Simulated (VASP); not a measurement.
# Tellurium: structure and properties in VASP

Aim: relax Tellurium with PBEsol, compute its properties on that cell and hold them against experiment. The steps: relaxing cell and atoms (PBEsol), second relaxation, density, ELF and potential (PBEsol), bands along the symmetry lines (PBEsol), total and projected DOS (PBEsol), vibrations at Γ (PBEsol), band structure (PBEsol + SOC) and relaxing the atoms (PBEsol), changed input. The start is a cell from a database of measured crystal structures.

Program: VASP 6.6.1. Level of theory: PBEsol; plane waves and PAW (Te), in the first sound run; inputs show where later runs differ. Results are calculated unless marked as measured.

**What experiment says.**

For Te, hexagonal (trigonal) (bulk reference, 300 K), “Influence of Deposition Method on the Structural and Optical Properties of Ge2Sb2Te5” (2021, pmc:8269865) gives, by Raman, 633 nm: Raman mode (A1 mode) 120 cm⁻¹ [bulk reference sample; assignment from literature].

The database entry behind the starting cell differs from later determinations by our own check (inner coordinate of an old entry), so it need not match the best structure at ambient conditions.

## Step 1: Set-up

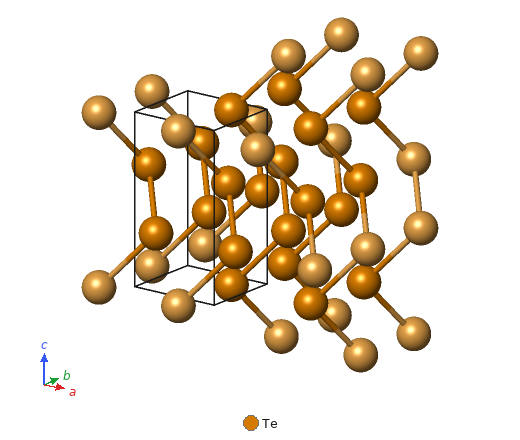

Start, viewed slightly off an axis; tellurium orange. 2×2×1 cells are drawn. Some periodic images of atoms are drawn too.

## Step 2: Relaxing cell and atoms (PBEsol)

Properties are meant for the cell that this level of theory prefers, so cell and atoms are relaxed first (ISIF = 3) until forces and stress are small; EDIFFG sets the threshold. PBEsol restores the gradient expansion of exchange and is tuned for the cells of solids.

The input, INCAR:

```
SYSTEM = Te
PREC = Accurate
ENCUT = 400
EDIFF = 1E-06
NELM = 100
ISMEAR = 0
SIGMA = 0.05
LREAL = .FALSE.
ALGO = Normal
GGA = PS
NBANDS = 15
LORBIT = 11
LWAVE = .FALSE.
LCHARG = .FALSE.
KPAR = 2
IBRION = 2
NSW = 60
ISIF = 3
EDIFFG = -0.01
```

The input, POSCAR:

```
Te
1.0
    4.4540000000      0.0000000000      0.0000000000
   -2.2270000000      3.8572771485      0.0000000000
    0.0000000000      0.0000000000      5.9240000000
Te
3
Direct
    0.2690000000      0.0000000000      0.3333333333
    0.0000000000      0.2690000000      0.6666666667
    0.7310000000      0.7310000000      0.0000000000
```

The input, KPOINTS:

```
Automatic mesh
0
Gamma
5 5 4
0 0 0
```

PAW data sets: Te (PBE family, release 64).

The run is started by

```bash
mpirun -np 2 vasp_std
```

Output:

```text
[banner, memory and clock lines left out]
running    2 mpi-ranks, on    1 nodes
 distrk:  each k-point on    1 cores,    2 groups
 distr:  one band on    1 cores,    1 groups

 POSCAR found type information on POSCAR Te
 POSCAR found :  1 types and       3 ions
|                                                                             |
|               ----> ADVICE to this user running VASP <----                  |
|                                                                             |
|     You enforced a specific xc type in the INCAR file but a different       |
|     [... a line on the potential file left out ...]
|     I HOPE YOU KNOW WHAT YOU ARE DOING!                                     |
|                                                                             |

 LDA part: xc-table for (Slater+PW92), standard interpolation
 POSCAR, INCAR and KPOINTS ok, starting setup
 FFT: planning ... GRIDC
 FFT: planning ... GRID_SOFT
 FFT: planning ... GRID
 WAVECAR not read
 entering main loop
       N       E                     dE             d eps       ncg     rms          rms(c)
DAV:   1     0.623176757146E+02    0.62318E+02   -0.56470E+03   510   0.782E+02
DAV:   2    -0.658117293871E+01   -0.68899E+02   -0.66091E+02   651   0.128E+02
DAV:   3    -0.105053351904E+02   -0.39242E+01   -0.39050E+01   615   0.350E+01
DAV:   4    -0.105763154419E+02   -0.70980E-01   -0.70974E-01   805   0.549E+00
DAV:   5    -0.105766006987E+02   -0.28526E-03   -0.28526E-03   643   0.339E-01    0.127E+01
DAV:   6    -0.105465390903E+02    0.30062E-01   -0.17950E-02   657   0.799E-01    0.797E+00
DAV:   7    -0.105365795386E+02    0.99596E-02   -0.39783E-02   545   0.117E+00    0.290E-01
DAV:   8    -0.105358134155E+02    0.76612E-03   -0.70215E-03   580   0.481E-01    0.143E-01
DAV:   9    -0.105358341712E+02   -0.20756E-04   -0.18953E-04   720   0.965E-02    0.883E-02
DAV:  10    -0.105358388358E+02   -0.46646E-05   -0.21571E-05   768   0.298E-02    0.140E-02
DAV:  11    -0.105358356105E+02    0.32253E-05   -0.91297E-06   594   0.179E-02    0.552E-03
DAV:  12    -0.105358357275E+02   -0.11701E-06   -0.70088E-07   367   0.519E-03
   1 F= -.10535836E+02 E0= -.10535836E+02  d E =-.105358E+02
 curvature:   0.00 expect dE= 0.000E+00 dE for cont linesearch  0.000E+00
 trial: gam= 0.00000 g(F)=  0.180E-02 g(S)=  0.147E-01 ort = 0.000E+00 (trialstep = 0.100E+01)
 search vector abs. value=  0.165E-01
 bond charge predicted
       N       E                     dE             d eps       ncg     rms          rms(c)
DAV:   1    -0.105731496472E+02   -0.37314E-01   -0.71870E-01   510   0.385E+00    0.860E-01
DAV:   2    -0.105533709476E+02    0.19779E-01   -0.29522E-02   566   0.962E-01    0.472E-01
DAV:   3    -0.105450171989E+02    0.83537E-02   -0.12473E-02   587   0.506E-01    0.289E-01
DAV:   4    -0.105442505437E+02    0.76666E-03   -0.16106E-03   629   0.182E-01    0.466E-01
DAV:   5    -0.105442020135E+02    0.48530E-04   -0.12012E-04   744   0.606E-02    0.258E-02
DAV:   6    -0.105442014741E+02    0.53935E-06   -0.57559E-06   643   0.135E-02
   2 F= -.10544201E+02 E0= -.10544201E+02  d E =-.836575E-02
[...]
3 F= -.10544202E+02 E0= -.10544202E+02  d E =-.836649E-02
[...]
4 F= -.10552814E+02 E0= -.10552814E+02  d E =-.861166E-02
[...]
5 F= -.10562984E+02 E0= -.10562984E+02  d E =-.187819E-01
[...]
6 F= -.10562539E+02 E0= -.10562539E+02  d E =0.444839E-03
[...]
7 F= -.10563482E+02 E0= -.10563482E+02  d E =-.497786E-03
[...]
8 F= -.10563551E+02 E0= -.10563551E+02  d E =-.687194E-04
 trial-energy change:   -0.000069  1 .order   -0.000069   -0.000086   -0.000053
 step:   3.2941(harm=  3.2941)  dis= 0.00142  next Energy=   -10.563593 (dE=-0.111E-03)
 bond charge predicted
       N       E                     dE             d eps       ncg     rms          rms(c)
DAV:   1    -0.105636353264E+02   -0.84811E-04   -0.60551E-03   545   0.398E-01    0.506E-02
DAV:   2    -0.105636055340E+02    0.29792E-04   -0.14650E-04   594   0.717E-02    0.260E-02
DAV:   3    -0.105635889438E+02    0.16590E-04   -0.31330E-05   678   0.310E-02    0.114E-02
DAV:   4    -0.105635891498E+02   -0.20601E-06   -0.35549E-06   601   0.104E-02
   9 F= -.10563589E+02 E0= -.10563589E+02  d E =-.107296E-03
 curvature:  -1.73 expect dE=-0.159E-05 dE for cont linesearch -0.681E-08
 trial: gam= 0.03514 g(F)=  0.464E-06 g(S)=  0.457E-06 ort =-0.528E-06 (trialstep = 0.168E+01)
 search vector abs. value=  0.972E-06
 reached required accuracy - stopping structural energy minimisation
```

Run time: 38 s. Hardware: 2 MPI ranks of AMD EPYC 7R43, shared host; peak memory 0.32 GiB.

The logs omit lines about the potential files and the build; timing stands in the text.

Parts of OUTCAR (step 2):

```text
ion  position               nearest neighbor table
   1  0.269  0.000  0.333-   3 2.86   2 2.86   3 3.47   3 3.47   2 3.47   2 3.47
   2  0.000  0.269  0.667-   3 2.86   1 2.86   3 3.47   3 3.47   1 3.47   1 3.47
   3  0.731  0.731  0.000-   1 2.86   2 2.86   1 3.47   2 3.47   2 3.47   1 3.47

  LATTYP: Found a hexagonal cell.
 ALAT       =     4.4540000000
 C/A-ratio  =     1.3300404131

 Subroutine GETGRP returns: Found  6 space group operations
 (whereof  2 operations were pure point group operations)

The static configuration has the point symmetry C_2 .
 The point group associated with its full space group is D_3 .

 Found     17 irreducible k-points:

   k-points           NKPTS =     17   k-points in BZ     NKDIM =     17   number of bands    NBANDS=     15

   dimension x,y,z NGX =    30 NGY =   30 NGZ =   40
   dimension x,y,z NGXF=    60 NGYF=   60 NGZF=   80

   ENCUT  =  400.0 eV  29.40 Ry    5.42 a.u.   7.26  7.26  9.66*2*pi/ulx,y,z

   NELECT =      18.0000    total number of electrons

 k-points in reciprocal lattice and weights: Automatic mesh
   0.00000000  0.00000000  0.00000000       0.010
   0.20000000 -0.00000000  0.00000000       0.060
   0.40000000  0.00000000  0.00000000       0.060
   0.20000000  0.20000000  0.00000000       0.060
   0.40000000  0.20000000  0.00000000       0.060
   0.00000000  0.00000000  0.25000000       0.020
   0.20000000 -0.00000000  0.25000000       0.060
   0.00000000  0.20000000  0.25000000       0.060
   0.40000000  0.00000000  0.25000000       0.060
[...]
0.20000000  0.20000000  0.50000000       0.060
   0.40000000  0.20000000  0.50000000       0.060

 average (electrostatic) potential at core
       1 -88.3195       2 -88.3195       3 -88.3195

 E-fermi :   6.5711

 k-point     1 :       0.0000    0.0000    0.0000
  band No.  band energies     occupation
    ...
      5       3.8735      2.00000
      6       3.8735      2.00000
      7       4.7378      2.00000
      8       4.7378      2.00000
      9       5.4227      2.00000
     10       7.4819      0.00000
     11       7.4819      0.00000
     12       8.1712      0.00000
     13      11.2862      0.00000
     14      11.2862      0.00000
    ...

 k-point     2 :       0.2000   -0.0000    0.0000
  band No.  band energies     occupation
    ...
      5       2.7305      2.00000
      6       3.1868      2.00000
      7       5.3786      2.00000
      8       5.5318      2.00000
      9       5.6982      2.00000
     10       7.2159      0.00000
     11       7.4041      0.00000
     12       7.8958      0.00000
     13      10.2587      0.00000
     14      11.4783      0.00000
    ...

 k-point     3 :       0.4000    0.0000    0.0000
  band No.  band energies     occupation
    ...
      5       1.8511      2.00000
      6       2.5749      2.00000
      7       3.2045      2.00000
      8       5.6526      2.00000
      9       5.7548      2.00000
     10       7.0724      0.00000
     11       7.1878      0.00000
     12       9.1032      0.00000
     13       9.8800      0.00000
     14      13.3034      0.00000
    ...

  Total        0.0011323      0.0011323      0.0050877      0.0000000      0.0000000      0.0000000
  in kB        0.0187697      0.0187697      0.0843381      0.0000000      0.0000000      0.0000000
  external PRESSURE =       0.0406259 kB  Pullay stress =       0.0000000 kB

  energy-cutoff  :      400.00
  volume of cell :       96.65
      direct lattice vectors                 reciprocal lattice vectors
     4.325347106 -0.000000000 -0.000000000     0.231195318  0.133480679  0.000000000
    -2.162673553  3.745860474  0.000000000    -0.000000000  0.266961358 -0.000000000
    -0.000000000  0.000000000  5.965341725     0.000000000 -0.000000000  0.167634990

 POSITION                                       TOTAL-FORCE (eV/Angst)
 -----------------------------------------------------------------------------------
      1.21879      0.00000      1.98845         0.001790     -0.000000     -0.000000
     -0.60940      1.05550      3.97689        -0.000895      0.001550      0.000000
      1.55328      2.69036      0.00000        -0.000895     -0.001550     -0.000000
 -----------------------------------------------------------------------------------
    total drift:                               -0.000000     -0.000000      0.000000

  FREE ENERGIE OF THE ION-ELECTRON SYSTEM (eV)
  ---------------------------------------------------
  free  energy   TOTEN  =       -10.5635891498 eV

  energy  without entropy=      -10.5635891498  energy(sigma->0) =      -10.56358915

 reached required accuracy - stopping structural energy minimisation

 total charge
# of ion       s       p       d       tot
------------------------------------------
    1        1.438   1.800   0.046   3.285
    2        1.438   1.800   0.046   3.285
    3        1.438   1.800   0.046   3.285
--------------------------------------------------
tot          4.314   5.401   0.139   9.854

[... 3 further parts left out ...]
```

The gap is read on the k-mesh alone, so it is an upper bound where the band edges lie off the mesh. The PAW data sets were made with PBE, which is usual practice but a small mismatch for other functionals. The run keeps the 6 symmetry operations of its start, so it cannot find a distortion of lower symmetry.

Relaxation path:

```csv
step,energy less that of the first step (eV),largest force (eV/Å),pressure (GPa),volume (Å³)
1,0.0000,0.1115,-0.85,101.78
2,-0.0084,0.2136,0.29,99.14
3,-0.0084,0.2135,0.29,99.14
4,-0.0170,0.1615,0.25,98.35
5,-0.0271,0.0319,0.29,96.08
6,-0.0267,0.0235,-0.42,97.35
7,-0.0276,0.0085,-0.01,96.61
8,-0.0277,0.0059,0.00,96.63
9,-0.0278,0.0018,0.00,96.65
```

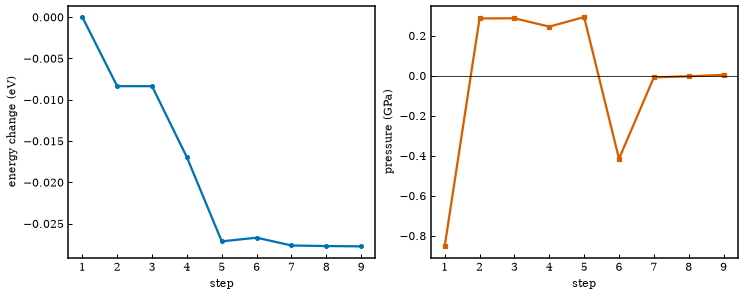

Energy and pressure along the relaxation.

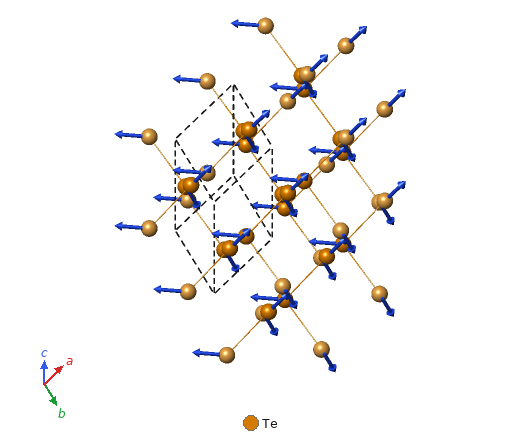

Displacements in the relaxation, exaggerated, measured against the changing cell; the longest in the cell stands for 0.06 Å. 2×2×1 cells are drawn. Some periodic images of atoms are drawn too.

```csv
"conventional cell, symmetrised",before,after,change
a (Å),4.454,4.325,-2.9 %
b (Å),4.454,4.325,-2.9 %
c (Å),5.924,5.965,+0.7 %
volume (Å³/atom),33.93,32.22,-5.0 %
```

The atoms that moved most (Å, as changes of fractional coordinates times the final cell):

```
atom      dx      dy     dz  length
 Te1   0.055   0.000  0.000   0.055
 Te3  -0.028  -0.048  0.000   0.055
 Te2  -0.028   0.048  0.000   0.055
```

The relaxed structure:

```xyz
3
Lattice="4.3253 0.0000 0.0000 -2.1627 3.7459 0.0000 0.0000 0.0000 5.9653" Properties=species:S:1:pos:R:3 pbc="T T T"
Te    1.2188    0.0000    1.9884
Te   -0.6094    1.0555    3.9769
Te    1.5533    2.6904    0.0000
```

This step gave:

```
electrons                       : 18
bands                           : 15
irreducible k-points            : 17
symmetry operations             : 6
free energy (TOTEN)             : -10.56 eV
Fermi energy                    : 6.571 eV
pressure                        : 0.004063 GPa
metallic                        : no
valence top at k                : 0.4, 0.2, 0.5
conduction bottom at k          : 0, 0, 0.5
least direct gap at k           : 0.4, 0.2, 0.5
SCF cycles over all ionic steps : 55
gap on the k-mesh               : 0.4493 eV
least direct gap on the k-mesh  : 0.6165 eV
```

It ends with a largest force of 0.002 eV/Å and a pressure of 0.00 GPa. The volume lies -5.0 % from that of the database's start, which holds the thermal and zero-point expansion of its experiment.

## Step 3: Second relaxation

A relaxation keeps the plane waves of the cell it began with, so it is repeated from the new cell, on a basis made for it.

INCAR is that of step 2.

The input, POSCAR:

```
Te
1.0
    4.3253471060      0.0000000000      0.0000000000
   -2.1626735530      3.7458604741      0.0000000000
    0.0000000000      0.0000000000      5.9653417255
Te
3
Direct
    0.2817790057      0.0000000000      0.3333333333
    0.0000000000      0.2817790057      0.6666666667
    0.7182209943      0.7182209943      0.0000000000
```

KPOINTS is that of step 2.

The run is started by

```bash
mpirun -np 2 vasp_std
```

Output:

```text
[banner, memory and clock lines left out]
running    2 mpi-ranks, on    1 nodes
 distrk:  each k-point on    1 cores,    2 groups
 distr:  one band on    1 cores,    1 groups

 POSCAR found type information on POSCAR Te
 POSCAR found :  1 types and       3 ions
 [... a notice as in an earlier step ...]

 LDA part: xc-table for (Slater+PW92), standard interpolation
 POSCAR, INCAR and KPOINTS ok, starting setup
 FFT: planning ... GRIDC
 FFT: planning ... GRID_SOFT
 FFT: planning ... GRID
 WAVECAR not read
 entering main loop
       N       E                     dE             d eps       ncg     rms          rms(c)
DAV:   1     0.633869500544E+02    0.63387E+02   -0.57235E+03   510   0.783E+02
DAV:   2    -0.659294590852E+01   -0.69980E+02   -0.65916E+02   678   0.131E+02
DAV:   3    -0.105237841223E+02   -0.39308E+01   -0.39156E+01   608   0.354E+01
DAV:   4    -0.105921491405E+02   -0.68365E-01   -0.68358E-01   797   0.547E+00
DAV:   5    -0.105928634908E+02   -0.71435E-03   -0.71435E-03   650   0.462E-01    0.135E+01
DAV:   6    -0.105709492100E+02    0.21914E-01   -0.13548E-02   636   0.704E-01    0.839E+00
DAV:   7    -0.105636944584E+02    0.72548E-02   -0.29015E-02   601   0.101E+00    0.255E-01
DAV:   8    -0.105632019221E+02    0.49254E-03   -0.49302E-03   566   0.404E-01    0.128E-01
DAV:   9    -0.105632178486E+02   -0.15926E-04   -0.13118E-04   692   0.803E-02    0.824E-02
DAV:  10    -0.105632179935E+02   -0.14491E-06   -0.14552E-05   645   0.245E-02    0.128E-02
DAV:  11    -0.105632158802E+02    0.21134E-05   -0.55554E-06   650   0.139E-02    0.469E-03
DAV:  12    -0.105632159718E+02   -0.91686E-07   -0.49307E-07   318   0.442E-03
   1 F= -.10563216E+02 E0= -.10563216E+02  d E =-.105632E+02
 curvature:   0.00 expect dE= 0.000E+00 dE for cont linesearch  0.000E+00
 trial: gam= 0.00000 g(F)=  0.611E-06 g(S)=  0.587E-06 ort = 0.000E+00 (trialstep = 0.100E+01)
 search vector abs. value=  0.120E-05
 reached required accuracy - stopping structural energy minimisation
```

Wall time 7.8 s (2 MPI ranks); peak memory 0.28 GiB.

Parts of OUTCAR (step 3):

```text
  LATTYP: Found a hexagonal cell.
 ALAT       =     4.3253471060
 C/A-ratio  =     1.3791590777

 Found     17 irreducible k-points:

   dimension x,y,z NGX =    28 NGY =   28 NGZ =   40
   dimension x,y,z NGXF=    56 NGYF=   56 NGZF=   80

   ENCUT  =  400.0 eV  29.40 Ry    5.42 a.u.   7.05  7.05  9.73*2*pi/ulx,y,z

   NELECT =      18.0000    total number of electrons

 E-fermi :   6.5711

 k-point     1 :       0.0000    0.0000    0.0000
  band No.  band energies     occupation
    ...
      5       3.8737      2.00000
      6       3.8737      2.00000
      7       4.7379      2.00000
      8       4.7379      2.00000
      9       5.4227      2.00000
     10       7.4820      0.00000
     11       7.4820      0.00000
     12       8.1714      0.00000
     13      11.2863      0.00000
     14      11.2863      0.00000
    ...

 k-point     2 :       0.2000   -0.0000    0.0000
  band No.  band energies     occupation
    ...
      5       2.7306      2.00000
      6       3.1869      2.00000
      7       5.3787      2.00000
      8       5.5319      2.00000
      9       5.6982      2.00000
     10       7.2159      0.00000
     11       7.4041      0.00000
     12       7.8959      0.00000
     13      10.2587      0.00000
     14      11.4783      0.00000
    ...

  Total       -0.0025593     -0.0025593      0.0048368      0.0000000      0.0000000      0.0000000
  in kB       -0.0424253     -0.0424253      0.0801790      0.0000000      0.0000000      0.0000000
  external PRESSURE =      -0.0015572 kB  Pullay stress =       0.0000000 kB

  energy-cutoff  :      400.00
  volume of cell :       96.65
      direct lattice vectors                 reciprocal lattice vectors
     4.325347106  0.000000000  0.000000000     0.231195318  0.133480679  0.000000000
    -2.162673553  3.745860474  0.000000000     0.000000000  0.266961358  0.000000000
     0.000000000  0.000000000  5.965341726     0.000000000  0.000000000  0.167634990

 POSITION                                       TOTAL-FORCE (eV/Angst)
 -----------------------------------------------------------------------------------
      1.21879      0.00000      1.98845         0.002055     -0.000000      0.000000
     -0.60940      1.05550      3.97689        -0.001028      0.001780     -0.000000
      1.55328      2.69036      0.00000        -0.001028     -0.001780      0.000000
 -----------------------------------------------------------------------------------
    total drift:                               -0.000000     -0.000000      0.000000

  FREE ENERGIE OF THE ION-ELECTRON SYSTEM (eV)
  ---------------------------------------------------
  free  energy   TOTEN  =       -10.5632159718 eV

  energy  without entropy=      -10.5632159718  energy(sigma->0) =      -10.56321597

[... 5 parts as in an earlier step ...]

[... 7 further parts left out ...]
```

This mesh shows a gap, but another run on the same cell finds none, so it misses the points where the bands meet.

Little changed from the start: no atom moved by 0.005 Å and no cell edge by 0.1 %.

Numbers from this step:

```
pressure                        : -1.56e-4 GPa
SCF cycles over all ionic steps : 12
```

It ends with a largest force of 0.002 eV/Å and a pressure of 0.00 GPa. The volume moved by under 0.01 %: the run met its threshold at the first step.

(Part 1 of 4 ends here.)

[Lines on the potential files, build, host, timing and source positions are cut from VASP's logs without a mark.]

[Logs are printed without paths, hosts, clocks, repeated set-up lines and the standing remarks that a program may print on its own settings, such as how far it seeks lower states.]

[Hosts, paths, dates, database ids (printed as entryN), source tags and the programs' standing remarks are cut or masked in the printed files.]

[A measured line is paired with the nearest computed mode of its activity, which favours agreement.]

[In band tables of VASP the shares of atoms and orbitals are scaled to a sum of 1 inside the atoms' spheres.]
